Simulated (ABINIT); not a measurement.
# Electron bands of BN

BN, hexagonal, space group P6̄m2 (No. 187), a = 2.510 Å and c = 6.690 Å. The bands below were computed with PBEsol in ABINIT (a plane-wave cutoff of 980 eV). Dots are the computed points. Zero is the top of the valence band.

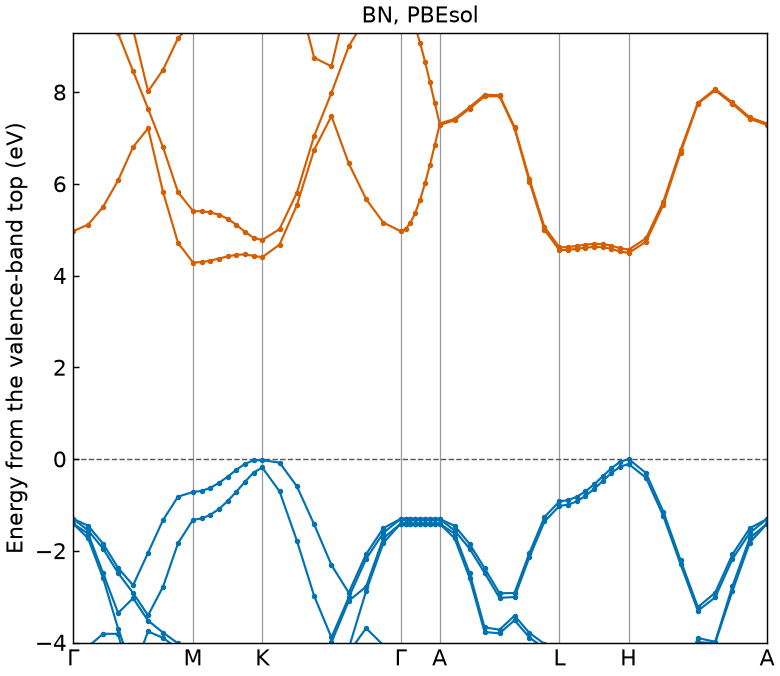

On the lines shown, the highest filled state is at H, the lowest empty one at M. That makes an indirect gap of 4.29 eV. Vertical transitions start at 4.43 eV, at K. Gaps from PBEsol tend to fall short of measured ones, often by a third or more.

| point | highest filled (eV) | lowest empty (eV) | difference (eV) |
| --- | --- | --- | --- |
| Γ | −1.30 | 4.97 | 6.27 |
| M | −0.72 | 4.29 | 5.00 |
| K | −0.02 | 4.40 | 4.43 |
| A | −1.30 | 7.29 | 8.59 |
| L | −0.92 | 4.56 | 5.48 |
| H | 0.00 | 4.50 | 4.50 |

Measured cost of this study's runs, whether or not they are used above (ABINIT, PBEsol, BN, 4 atoms, cutoff 36 Ha), all on 1 thread of Arm Neoverse V1, shared host:

| run | k-mesh | wall time |
| --- | --- | --- |
| SCF | 9×9×4 | 41 s |
| bands | – | 48 s |

Each time is that of one step. Some steps read the files of earlier runs, which need not all be listed here.
